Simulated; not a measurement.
**Single-point calculation of VSi$_{7}$O$_{16}$**

The run: single-point calculation of VSi$_{7}$O$_{16}$ (defect cell, 24 atoms in the cell). Method and program: DFT, revPBE, plane waves, PAW, spin-polarised.

The structure derives from a Materials Project entry. Figures and captions count atoms from 1; the log counts them from 0 in places.

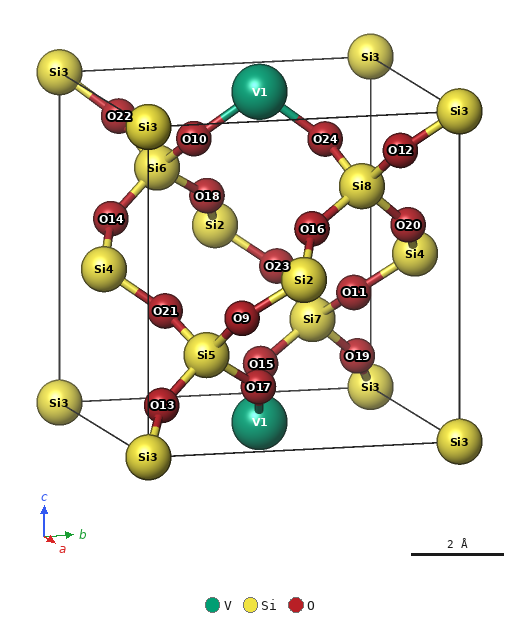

Figure 1. The structure as given in the input (ball-and-stick view of the cell of the calculation, seen slightly off an axis; atoms are numbered from 1 in the order of the input). Near neighbours in the crystal (not all of them lie inside the picture): V has 4 O at 1.78 Å; Si has 4 O at 1.62 to 1.64 Å; O has 2 Si at 1.62 to 1.63 Å; O has 1 Si at 1.64 Å and 1 V at 1.78 Å.

Input file
```yaml
crystal:
  lattice:
    - [5.0262964608, -5.0262964608, 0.0]
    - [-5.0262964608, -5.0262964608, 0.0]
    - [0.0, 0.0, -7.3717295607]
  atoms:
    - { symbol: V, position: [0.5, 0.5, 0.0], spin: 2.0 }
    - { symbol: Si, position: [0.0, 0.5, 0.5133686161] }
    - { symbol: Si, position: [0.0, 1.0, 1.0] }
    - { symbol: Si, position: [0.5, 1.0, 0.4866313839] }
    - { symbol: Si, position: [0.759316619, 0.2554817996, 0.2574392815] }
    - { symbol: Si, position: [0.2554817996, 0.240683381, 0.7425607185] }
    - { symbol: Si, position: [0.240683381, 0.7445182004, 0.2574392815] }
    - { symbol: Si, position: [0.7445182004, 0.759316619, 0.7425607185] }
    - { symbol: O, position: [0.926907008, 0.3219745587, 0.393415937] }
    - { symbol: O, position: [0.4410754411, 0.3059226262, 0.8576754495] }
    - { symbol: O, position: [0.4241171891, 0.8251346975, 0.3644824516] }
    - { symbol: O, position: [0.9104352852, 0.8356159442, 0.8744441213] }
    - { symbol: O, position: [0.8356159442, 0.0895647148, 0.1255558787] }
    - { symbol: O, position: [0.3219745587, 0.073092992, 0.606584063] }
    - { symbol: O, position: [0.3059226262, 0.5589245589, 0.1423245505] }
    - { symbol: O, position: [0.8251346975, 0.5758828109, 0.6355175484] }
    - { symbol: O, position: [0.6940773738, 0.4410754411, 0.1423245505] }
    - { symbol: O, position: [0.1748653025, 0.4241171891, 0.6355175484] }
    - { symbol: O, position: [0.1643840558, 0.9104352852, 0.1255558787] }
    - { symbol: O, position: [0.6780254413, 0.926907008, 0.606584063] }
    - { symbol: O, position: [0.5758828109, 0.1748653025, 0.3644824516] }
    - { symbol: O, position: [0.0895647148, 0.1643840558, 0.8744441213] }
    - { symbol: O, position: [0.073092992, 0.6780254413, 0.393415937] }
    - { symbol: O, position: [0.5589245589, 0.6940773738, 0.8576754495] }
  host:
    lattice:
      - [-2.5131482304, 2.5131482304, 3.6858647803]
      - [2.5131482304, -2.5131482304, 3.6858647803]
      - [2.5131482304, 2.5131482304, -3.6858647803]
    atoms:
      - { symbol: Si, position: [0.0, 0.0, 0.0] }
      - { symbol: Si, position: [0.75, 0.25, 0.5] }
      - { symbol: O, position: [0.375, 0.2174794929, 0.3424794929] }
      - { symbol: O, position: [0.9674794929, 0.625, 0.8424794929] }
      - { symbol: O, position: [0.7825205071, 0.125, 0.1575205071] }
      - { symbol: O, position: [0.875, 0.0325205071, 0.6575205071] }
basis:
  xc_grid: 2
kpoints:
  mp_grid: { grid: [2, 2, 2], shift: [0.5, 0.5, 0.5] }
hamiltonian:
  xc: revpbe
scf:
  occupations: { method: gaussian, width: 0.02 }
  lower_state_search: standard
output:
  forces: true
  eigenvalues: true
magnetization:
  spin_polarized: true
```

Machine: 8 threads of Arm Neoverse V2, 24 GiB of memory available, shared host.

Command:
```bash
dft run input.yaml --threads 8 --pin off --max-ram 16384MiB --backend cpu --events-out ev --progress --plain --runs-dir out
```

What the program printed
```
Engine: dft, aarch64-unknown-linux-gnu
Pseudopotentials: kind: paw
Pseudopotential: V, paw, valence charge 13, recommended cutoff 420 eV (normal), V.paw
Pseudopotential: Si, paw, valence charge 4, recommended cutoff 420 eV (normal), Si.paw
Pseudopotential: O, paw, valence charge 6, recommended cutoff 420 eV (normal), O.paw
Functional definition: revPBE
  parameter kappa = 1.245
  parameter beta = 0.06672455060314922
  exchange = pbe_x(kappa = kappa, mu = beta*pi^2/3)
  correlation = pbe_c(beta = beta)
Crystal: 24 atoms, lattice volume = 372.474 Å³
Basis set: ecut = 420 eV, 7285 PW (Γ), exchange–correlation on 96×96×100 points (8 copies of the dense FFT grid, shifted against one another)
Bands: 94, of which v1, the nominal top of the filled ones, is band 69 counted from 1 (68 counted from 0)
Symmetry: 4 space group operations
Space group: P-4 (ITA 81), of the structure as read, at distance tolerance 7.2e-5 Å
Magnetic group: BNS 81.33 (UNI 693), of the structure as read, at distance tolerance 7.2e-5 Å
k-points: 1 of 8 (time reversal used)
Non-local potential: V, projectors of the file, l = 0: 3, l = 1: 2, l = 2: 3, l = 3: 1
Non-local potential: Si, projectors of the file, l = 0: 2, l = 1: 2, l = 2: 2
Non-local potential: O, projectors of the file, l = 0: 2, l = 1: 2, l = 2: 1
PAW form: soft (Blöchl's): semilocal exchange-correlation on the pseudo side does not see the compensation charge
PAW frozen core: V, regenerated for the run's functional, and the local potential with it (the file was generated under x = pbe(κ = 0.804, μ = 0.2195149727645171), c = pbe(β = 0.06672455060314922))
PAW frozen core: Si, regenerated for the run's functional, and the local potential with it (the file was generated under x = pbe(κ = 0.804, μ = 0.2195149727645171), c = pbe(β = 0.06672455060314922))
PAW frozen core: O, regenerated for the run's functional, and the local potential with it (the file was generated under x = pbe(κ = 0.804, μ = 0.2195149727645171), c = pbe(β = 0.06672455060314922))
PAW one-centre angular grid: V, 590 points (default); XC on 64 Gauss nodes
PAW one-centre angular grid: Si, 110 points (default); XC on 64 Gauss nodes
PAW one-centre angular grid: O, 110 points (default); XC on 64 Gauss nodes
Initial density: superposition of atomic densities (chi_scale 0.1, normalization cell, long waves kept (reshape's long-wave potential 0.29 eV rms))
Starting moments: Σ|m| = 2 μB on 1 of 24 sites
Initial wavefunctions: pseudopotential atomic-orbital guess
Functional: x = revpbe(κ = 1.245, μ = 0.2195149727645171), c = pbe(β = 0.06672455060314922)
SCF iter   1: F=—  HF=-16518.980030 eV  |F-HF|=—  |Δ(HF+E_count)|=         —  Δρ=5.80e-2 (↑5.45e-2 ↓5.80e-2)  dr2=4.59e1  dr2_m=5.58e-1  M=1.000 μB ∫|m|=1.278 μB  β_m=0.30  ethr=3.10e-3  ⟨swp⟩=6.0  Hψ=820  notcnv=0  defer=11
Mixer restart at iter 1: flushing history
preconditioner: auto → Resta (q_TF=auto, 2.309 Å⁻¹)  ε∞=2.8  [insulator: Δε(μ)=0.108 eV  Ē_g=16.197 eV  σ=0.020 eV  W_gap=1.00  n_scr=80 (ndim 8)  ℏωp=21.9 eV  f_vac=0.157  D(μ)=0.04/eV (n_scr^D=0)  ε∞_Penn≈2.8]
spin=Collinear: Resta preconditioning applied to the charge; magnetization (m = ρ↑ − ρ↓) channel mixes plain (no charge-response kernel on spin).
SCF iter   2: F=—  HF=-16508.962857 eV  |F-HF|=—  |Δ(HF+E_count)|=    1.00e1  Δρ=2.96e-2 (↑2.69e-2 ↓2.96e-2)  dr2=1.20e1  dr2_m=3.16e-1  M=1.000 μB ∫|m|=1.243 μB  β_m=0.43  ethr=3.10e-3  ⟨swp⟩=3.0  Hψ=369  notcnv=0  defer=41
SCF iter   3: F=—  HF=-16506.700317 eV  |F-HF|=—  |Δ(HF+E_count)|=    2.26e0  Δρ=1.22e-2 (↑1.22e-2 ↓1.16e-2)  dr2=1.16e0  dr2_m=7.01e-2  M=1.000 μB ∫|m|=1.182 μB  β_m=0.64  ethr=3.10e-3  ⟨swp⟩=3.0  Hψ=359  notcnv=0  defer=41
SCF iter   4: F=—  HF=-16506.707735 eV  |F-HF|=—  |Δ(HF+E_count)|=   7.42e-3  Δρ=2.43e-3 (↑2.17e-3 ↓2.43e-3)  dr2=8.69e-2  dr2_m=3.83e-4  M=1.000 μB ∫|m|=1.151 μB  β_m=0.63  ethr=8.46e-4  ⟨swp⟩=2.0  Hψ=362  notcnv=0  defer=42
SCF iter   5: F=—  HF=-16506.729455 eV  |F-HF|=—  |Δ(HF+E_count)|=   2.17e-2  Δρ=1.16e-3 (↑1.16e-3 ↓9.96e-4)  dr2=2.08e-2  dr2_m=1.24e-4  M=1.000 μB ∫|m|=1.137 μB  β_m=0.70  ethr=6.34e-5  ⟨swp⟩=3.0  Hψ=358  notcnv=0  defer=42
SCF iter   6: F=—  HF=-16506.744364 eV  |F-HF|=—  |Δ(HF+E_count)|=   1.49e-2  Δρ=6.57e-4 (↑5.93e-4 ↓6.57e-4)  dr2=4.65e-3  dr2_m=2.09e-5  M=1.000 μB ∫|m|=1.135 μB  β_m=0.65  ethr=1.52e-5  ⟨swp⟩=2.0  Hψ=331  notcnv=0  defer=42
SCF iter   7: F=—  HF=-16506.746167 eV  |F-HF|=—  |Δ(HF+E_count)|=   1.80e-3  Δρ=1.58e-4 (↑1.58e-4 ↓1.34e-4)  dr2=2.60e-4  dr2_m=2.08e-6  M=1.000 μB ∫|m|=1.133 μB  β_m=0.81  ethr=3.40e-6  ⟨swp⟩=2.0  Hψ=301  notcnv=0  defer=42
SCF iter   8: F=—  HF=-16506.746600 eV  |F-HF|=—  |Δ(HF+E_count)|=   4.33e-4  Δρ=6.22e-5 (↑6.22e-5 ↓5.65e-5)  dr2=6.23e-5  dr2_m=8.54e-8  M=1.000 μB ∫|m|=1.133 μB  β_m=0.90  ethr=1.90e-7  ⟨swp⟩=2.0  Hψ=263  notcnv=0  defer=42
SCF iter   9: F=—  HF=-16506.746627 eV  |F-HF|=—  |Δ(HF+E_count)|=   2.77e-5  Δρ=3.26e-5 (↑3.26e-5 ↓3.22e-5)  dr2=1.17e-5  dr2_m=4.28e-9  M=1.000 μB ∫|m|=1.133 μB  β_m=0.73  ethr=4.54e-8  ⟨swp⟩=2.0  Hψ=325  notcnv=0  defer=42
SCF iter  10: F=—  HF=-16506.746625 eV  |F-HF|=—  |Δ(HF+E_count)|=   1.77e-6  Δρ=8.35e-6 (↑8.35e-6 ↓7.69e-6)  dr2=8.31e-7  dr2_m=2.86e-9  M=1.000 μB ∫|m|=1.133 μB  β_m=0.84  ethr=8.54e-9  ⟨swp⟩=2.0  Hψ=302  notcnv=0  defer=42
SCF iter  11: F=—  HF=-16506.746627 eV  |F-HF|=—  |Δ(HF+E_count)|=   1.02e-6  Δρ=3.64e-6 (↑3.64e-6 ↓3.51e-6)  dr2=1.71e-7  dr2_m=2.71e-10  M=1.000 μB ∫|m|=1.133 μB  β_m=0.87  ethr=6.07e-10  ⟨swp⟩=2.0  Hψ=323  notcnv=0  defer=42
SCF iter  12: F=—  HF=-16506.746627 eV  |F-HF|=—  |Δ(HF+E_count)|=   1.08e-7  Δρ=1.00e-6 (↑1.00e-6 ↓9.59e-7)  dr2=1.08e-8  dr2_m=2.40e-11  M=1.000 μB ∫|m|=1.133 μB  β_m=0.82  ethr=1.25e-10  ⟨swp⟩=2.0  Hψ=323  notcnv=0  defer=42
SCF iter  13: F=-16506.746627 eV  HF=-16506.746627 eV  |F-HF|=5.70e-9  |Δ(HF+E_count)|=   6.40e-9  Δρ=6.58e-7 (↑6.58e-7 ↓6.07e-7)  dr2=7.14e-9  dr2_m=5.04e-12  M=1.000 μB ∫|m|=1.133 μB  ethr=7.90e-12  ⟨swp⟩=13.5  Hψ=1074  notcnv=0
SCF 1 converged in 13 iterations: F = -16506.746627 eV  dr2 = 7.14e-9
  greatest PAW one-centre occupation: 1.000 electrons in one spin orbital (limit 2), on the V atom at site 0 (counted from 0), in its partial waves of l = 0
```

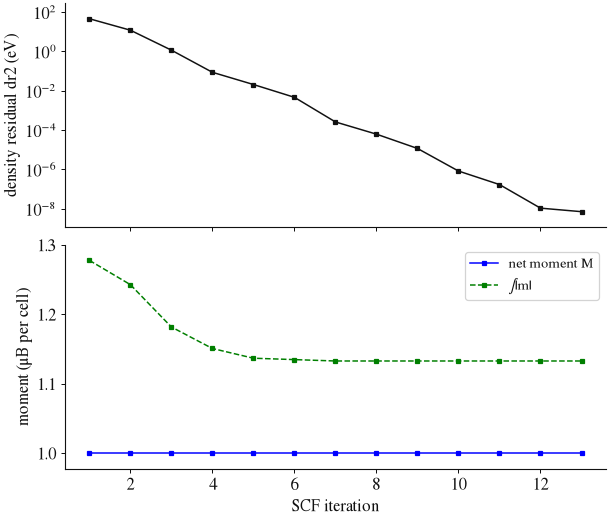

Figure 2. Convergence of the self-consistent field: density residual dr2 and magnetic moment against the SCF iteration. The residual falls at every step. The net moment stays at 1.0 μB per cell.

```
SCF converged after 13 iterations
Magnetization: 1.0000 μB (69.0000 up, 68.0000 down)
Absolute magnetization: 1.1351 μB (∫|ρ↑−ρ↓|, with the PAW one-centre terms)
Spin contamination: 0.0050 ħ² per cell (⟨S²⟩ above its minimum at these occupations)
Per-site moments (μB) at R_I (Å): [(0.7179656122045349, 0.735520449486588), (0.00013710188751432274, 0.6710922958205119), (0.00010894594766006366, 0.6686249119508552), (0.00013710188751429747, 0.6710922958205119), (0.0019510346866818602, 0.668998079098426), (0.0019510346866818155, 0.668998079098426), (0.001951034686681868, 0.6689980790984261), (0.0019510346866818433, 0.6689980790984261), (-0.0007636707229800842, 0.6711598093365033), (0.002357932285427178, 0.6747343141216309), (0.0002595051428475596, 0.6710922958205119), (0.00010563714758560149, 0.6686249119508552), (0.00010563714758557357, 0.6686249119508554), (-0.0007636707229800266, 0.6711598093365037), (0.0023579322854271334, 0.6747343141216311), (0.00025950514284750714, 0.6710922958205119), (0.0023579322854271243, 0.6747343141216311), (0.0002595051428475355, 0.6710922958205121), (0.00010563714758555472, 0.6686249119508553), (-0.0007636707229800173, 0.6711598093365035), (0.00025950514284751663, 0.6710922958205121), (0.00010563714758556977, 0.6686249119508552), (-0.0007636707229800656, 0.6711598093365033), (0.0023579322854271117, 0.674734314121631)]
Free energy (F): -16506.746627 eV
Harris-Foulkes:  -16506.746627 eV  (|F-HF|=5.70e-9)
Internal energy: -16506.746627 eV  (E = F + TS)
E sigma→0 (E₀):  -16506.746627 eV
Fermi energy:    4.286586 eV
--- Per-component energies (eV) ---
  E_band       = -1050.164449
  E_kinetic    = 3500.685458
  E_local      = -11446.097252  (includes V_loc(G=0)·N_el)
  E_nonlocal   = 873.706535
  E_hartree    = 4412.984956
  E_xc         = -1711.962422
  E_vxc        = -2012.385490  (∫ρ·V_xc dr)
  E_paw        = -7277.904230  (= ΣΔE_a)
  E_vpaw       = -792.082374  (= ΣTr[D̂ρ^β])
  E_aug_tail   = 0.041068  (compensation charges beyond the density's cutoff)
  E_ewald      = -4857.783072
  E_core_change = -0.417668  (= ΣΔE_core)
  E_smearing   = -0.000000  (= −TS)
  E_closure    = -0.000000  (closes the sum)
  Σ components = -16506.746627   (vs F -16506.746627, Δ=0.00e0)
--- Forces (eV/Å), atoms counted from 1 ---
  atom   1  V     -0.00000000     0.00000000     0.00000000
  atom   2  Si    -0.00000000     0.00000000     0.00375665
  atom   3  Si    -0.00000000     0.00000000     0.00000000
  atom   4  Si     0.00000000     0.00000000    -0.00375665
  atom   5  Si     0.01710151     0.00254201     0.01634659
  atom   6  Si    -0.00254201     0.01710151    -0.01634659
  atom   7  Si    -0.01710151    -0.00254201     0.01634659
  atom   8  Si     0.00254201    -0.01710151    -0.01634659
  atom   9  O      0.10270745     0.00458231    -0.01411334
  atom  10  O      0.13457071    -0.00713654     0.01970251
  atom  11  O      0.11675958    -0.00647993     0.00854290
  atom  12  O      0.08954134     0.01745120     0.00488052
  atom  13  O     -0.01745120     0.08954134    -0.00488052
  atom  14  O     -0.00458231     0.10270745     0.01411334
  atom  15  O      0.00713654     0.13457071    -0.01970251
  atom  16  O      0.00647993     0.11675958    -0.00854290
  atom  17  O     -0.00713654    -0.13457071    -0.01970251
  atom  18  O     -0.00647993    -0.11675958    -0.00854290
  atom  19  O      0.01745120    -0.08954134    -0.00488052
  atom  20  O      0.00458231    -0.10270745     0.01411334
  atom  21  O     -0.11675958     0.00647993     0.00854290
  atom  22  O     -0.08954134    -0.01745120     0.00488052
  atom  23  O     -0.10270745    -0.00458231    -0.01411334
  atom  24  O     -0.13457071     0.00713654     0.01970251
  max |Σ_I F_I| component: 2.78e-17 eV/Å
--- Band table (eV) ---
  k-point 0 ↑: bands = ["-62.2412", "-36.2946", "-36.0000", "-36.0000", "-18.0098", "-17.6944", "-17.6869", "-17.3242", "-16.9769", "-16.9579", "-16.5504", "-16.3360", "-16.3101", "-16.2854", "-16.2590", "-16.2565", "-15.9098", "-15.6949", "-15.6706", "-15.6560", "-7.5781", "-6.8732", "-6.8357", "-6.0151", "-5.4328", "-5.3174", "-4.6228", "-4.3657", "-4.1614", "-4.1212", "-4.0446", "-3.9708", "-3.3394", "-3.2583", "-3.1917", "-3.0863", "-1.8366", "-1.7704", "-1.6855", "-1.6267", "-1.5650", "-1.4852", "-1.3617", "-1.2991", "-1.1958", "-1.1470", "-1.0878", "-0.9827", "-0.8363", "-0.8028", "-0.6890", "-0.6528", "-0.5576", "-0.5001", "-0.3785", "-0.2821", "-0.0992", "-0.0141", "0.0848", "0.1859", "0.3087", "0.3587", "0.3852", "0.5370", "0.6287", "0.6696", "0.7087", "0.7965", "4.0835", "4.4897", "5.7514", "5.7568", "6.0569", "7.7690", "9.2819", "9.3333", "9.4878", "10.2158", "10.4261", "10.5035", "10.5835", "10.6612", "10.8131", "10.9081", "11.0035", "11.1160", "11.3007", "11.4731", "11.6557", "11.8357", "11.9973", "12.0520", "12.2014", "12.4040"]
  k-point 0 ↓: bands = ["-61.2825", "-35.9317", "-34.7690", "-34.7690", "-18.0088", "-17.6934", "-17.6860", "-17.3217", "-16.9753", "-16.9566", "-16.5492", "-16.3365", "-16.3105", "-16.2850", "-16.2588", "-16.2566", "-15.8973", "-15.6786", "-15.6490", "-15.6431", "-7.5745", "-6.8694", "-6.8319", "-6.0082", "-5.4277", "-5.3114", "-4.6180", "-4.3626", "-4.1587", "-4.1195", "-4.0421", "-3.9663", "-3.2921", "-3.1972", "-3.1202", "-3.0335", "-1.8023", "-1.7388", "-1.6687", "-1.6015", "-1.5219", "-1.4532", "-1.3440", "-1.2467", "-1.1776", "-1.1352", "-1.0656", "-0.9714", "-0.8075", "-0.7644", "-0.6776", "-0.6276", "-0.5408", "-0.4722", "-0.3513", "-0.2678", "-0.0592", "0.0087", "0.0885", "0.2111", "0.3239", "0.3611", "0.4014", "0.5492", "0.6429", "0.6709", "0.7076", "0.7957", "5.0345", "6.0157", "6.1998", "6.2067", "6.3293", "7.7821", "9.2875", "9.3411", "9.5084", "10.2202", "10.4328", "10.5117", "10.5910", "10.6672", "10.8226", "10.9133", "11.0106", "11.1241", "11.3150", "11.4811", "11.6618", "11.8491", "12.0065", "12.0596", "12.2079", "12.4116"]
```

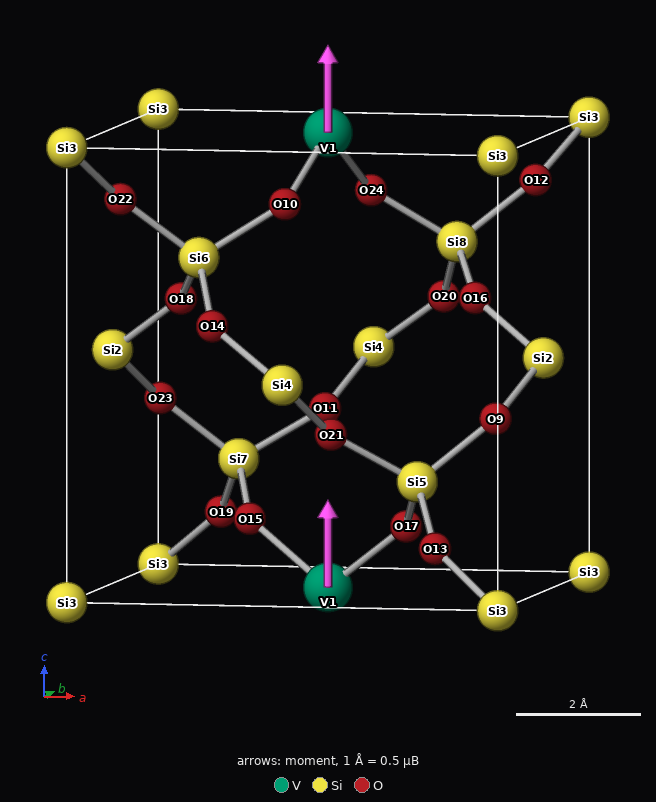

Figure 3. Magnetic moments of the sites as pink arrows (ball-and-stick view of the cell of the calculation, seen at an oblique angle; atoms are numbered from 1 in the order of the input); small moments hardly show. The run is collinear, so the axis drawn is arbitrary. Site moments: V1 (0.72 μB). They are counted near the atoms and needn't add up to the moment of the cell.

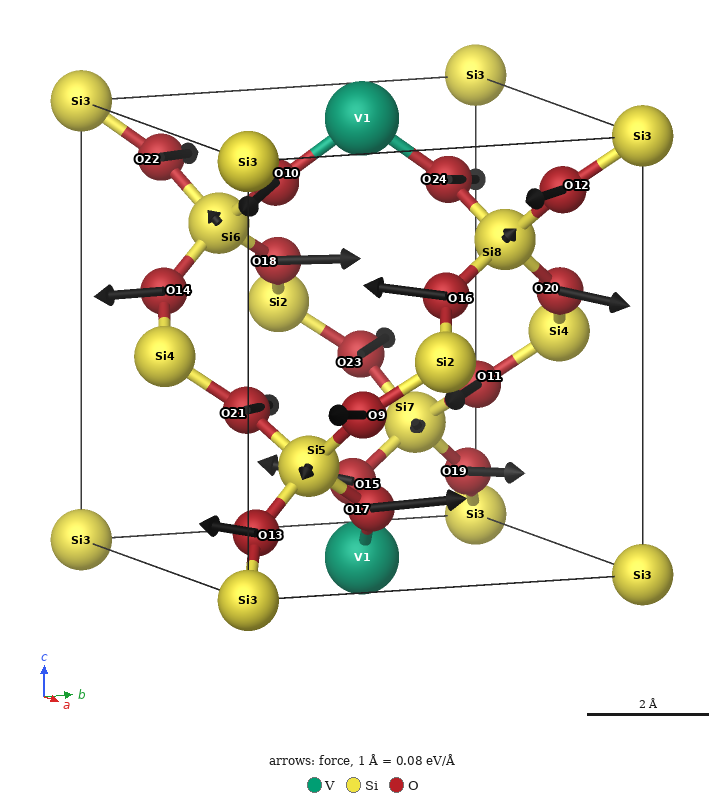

Figure 4. Forces on the atoms as black arrows (ball-and-stick view of the cell of the calculation, seen slightly off an axis; atoms are numbered from 1 in the order of the input); the smallest are left out. The largest act on O10, O15, O17, O24 (0.14 eV/Å); O11, O16, O18, O21 (0.12 eV/Å); O9, O14, O20, O23 (0.10 eV/Å); O12, O13, O19, O22 (0.09 eV/Å). The geometry is not a stationary point of this energy.

Results in brief

- outcome: converged
- electrons treated: 137
- free energy: −16506.7466 eV
- Fermi energy: 4.287 eV
- gap on the k-point mesh: 0.41 eV
- net moment of the cell: 1.00 μB
- integrated absolute moment: 1.14 μB
- largest force (length of the vector): 0.136 eV/Å
- wall time: 3.7 s (CPU time 22 s)
- peak memory: 0.71 GiB

Settings chosen away from the usual ones: hamiltonian.xc set to revpbe (from pbe); scf.lower_state_search set to standard (from off); basis.ecutwfc removed. Semilocal DFT without U tends to delocalise the d electrons of such compounds and to underestimate the gap.
